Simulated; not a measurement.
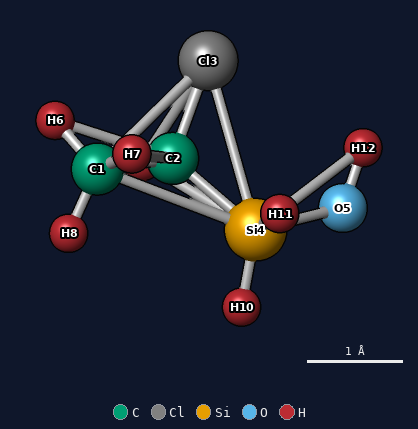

Figure 1. The structure (ball-and-stick view, seen at a tilt; atoms are numbered from 1 in the order of the input).

Run report: C2H7ClOSi (charge −1), single-point calculation

C2H7ClOSi, charge −1, multiplicity 2, computed with UKS HSE06-d3bj/STO-3G.

Some settings of this run were made unusual or wrong on purpose. The geometry comes from this level: PBE0-D4/def2-TZVP. Figures and captions count atoms from 1; the log counts them from 0 in places.

## Input
```yaml
crystal:
  periodic: [false, false, false]
  atoms:
    - {symbol: C, position_ang: [-1.087426, 0.152355, -0.351336]}
    - {symbol: C, position_ang: [-0.031591, 0.102535, -0.384629]}
    - {symbol: Cl, position_ang: [0.403901, 1.096639, -0.530015]}
    - {symbol: Si, position_ang: [0.453605, -0.425517, 0.528100]}
    - {symbol: O, position_ang: [1.675237, -0.383605, 0.469822]}
    - {symbol: H, position_ang: [-1.174686, 0.457212, -1.024445]}
    - {symbol: H, position_ang: [-1.133113, 0.553505, 0.212999]}
    - {symbol: H, position_ang: [-1.381656, -0.529361, -0.332208]}
    - {symbol: H, position_ang: [0.169751, -0.237758, -1.084291]}
    - {symbol: H, position_ang: [0.279348, -1.227754, 0.669970]}
    - {symbol: H, position_ang: [0.133413, 0.085190, 1.237050]}
    - {symbol: H, position_ang: [1.938375, 0.221015, 0.358556]}
basis:
  gaussian: {orbitals: STO-3G}
total_charge: -1
magnetization: {spin_polarized: true, initial_magnetization: 1}
hamiltonian: {xc: {name: HSE06}, dispersion: d3bj}
scf: {lower_state_search: full}
output: {forces: true}
```

Launched with:
```bash
dft run in.yaml --threads 4 --pin off --events-out ev --progress --plain --max-ram 10444MiB
```

## What the program printed
```
Functional definition: HSE06
  name "HSE06"
  cite "Heyd, Scuseria & Ernzerhof, J. Chem. Phys. 118, 8207 (2003) doi:10.1063/1.1564060"
  cite "Krukau, Vydrov, Izmaylov & Scuseria, J. Chem. Phys. 125, 224106 (2006) doi:10.1063/1.2404663"
  cite "Heyd & Scuseria, J. Chem. Phys. 120, 7274 (2004) doi:10.1063/1.1668634"
  cite "Ernzerhof & Perdew, J. Chem. Phys. 109, 3313 (1998) doi:10.1063/1.476928"
  cite "Perdew, Burke & Ernzerhof, Phys. Rev. Lett. 77, 3865 (1996) doi:10.1103/PhysRevLett.77.3865"
  parent pbe
  parameter a = 0.25
  parameter omega = 0.11/bohr
  # The whole range is PBE's own exchange, as in plane waves. The composition of these papers is wPBEh.
  exchange = pbe_x - a*pbe_x_sr(omega) + a*exact_x_sr(omega)
  correlation = pbe_c
508 factors; integrals over basis functions are off by at most 5.0e-5 eV
71 factors; integrals over basis functions are off by at most 1.8e-7 eV
mean field evaluation 1: about -24208.8702 eV, gradient 1.5e1 eV
mean field evaluation 2: about -24208.8655 eV, gradient 1.5e1 eV
mean field evaluation 4: about -24210.1502 eV, gradient 1.3e0 eV
mean field evaluation 8: about -24210.1609 eV, gradient 5.3e-2 eV
mean field evaluation 16: about -24210.1612 eV, gradient 3.8e-5 eV
mean field evaluation 32: about -24210.1658 eV, gradient 1.7e-1 eV
mean field evaluation 64: about -24210.1209 eV, gradient 1.8e0 eV
a density is far from that of the atoms, so the factors are made again for it
570 factors; integrals over basis functions are off by at most 2.3e-5 eV
71 factors; integrals over basis functions are off by at most 1.8e-7 eV
mean field -24210.16136139 eV, -889.7070197942 hartree, gradient 2.3e-5 eV, S^2 0.750863; 0 other end points of the search recorded, 0 dependent functions left out
the calculation of the forces begins
reference -24210.16137982 eV, -889.7070204714 hartree; 30, 29 occupied and 10, 11 virtual orbitals, 570 factors
Total energy: -24210.38988478 eV, -889.7154178741 hartree
Atom 0 at    -1.087426     0.152355    -0.351336 Å, force   -28.870438   -13.058175    -9.103640 eV/Å
Atom 1 at    -0.031591     0.102535    -0.384629 Å, force   -21.739385   -57.765084   -36.509304 eV/Å
Atom 2 at     0.403901     1.096639    -0.530015 Å, force    51.311522   123.875935   -20.562581 eV/Å
Atom 3 at     0.453605    -0.425517     0.528100 Å, force     7.807911   -15.085881    38.689511 eV/Å
Atom 4 at     1.675237    -0.383605     0.469822 Å, force    28.925393   -45.413425     2.617327 eV/Å
Atom 5 at    -1.174686     0.457212    -1.024445 Å, force   -12.093509    18.130166   -37.099505 eV/Å
Atom 6 at    -1.133113     0.553505     0.212999 Å, force   -10.289399    31.565101    43.694584 eV/Å
Atom 7 at    -1.381656    -0.529361    -0.332208 Å, force   -18.105098   -35.789678     1.570964 eV/Å
Atom 8 at     0.169751    -0.237758    -1.084291 Å, force     3.920277   -15.766111   -20.366924 eV/Å
Atom 9 at     0.279348    -1.227754     0.669970 Å, force   -13.613903   -62.653817    11.750728 eV/Å
Atom 10 at     0.133413     0.085190     1.237050 Å, force   -13.573825    22.606321    33.781908 eV/Å
Atom 11 at     1.938375     0.221015     0.358556 Å, force    26.320455    49.354648    -8.463066 eV/Å
Dipole moment:    -0.000863     0.474272    -0.659580 e Å
```

## What the run reported

```csv
quantity,value
outcome,converged
total energy,−24210.3899 eV
mean-field energy,−24210.1614 eV
dispersion energy,−0.2285 eV
⟨S²⟩,0.751
SCF solution under orbital rotations,stable
largest force (length of the vector),135.650 eV/Å
hardware,"4 threads of Arm Neoverse V2, 23 GiB of memory available, shared host"
wall time,3.7 s (CPU time 13 s)
peak memory,0.55 GiB
```

This input holds a deliberate fault: squeeze. The run converged all the same; its numbers are those of the faulty input and shouldn't be used.
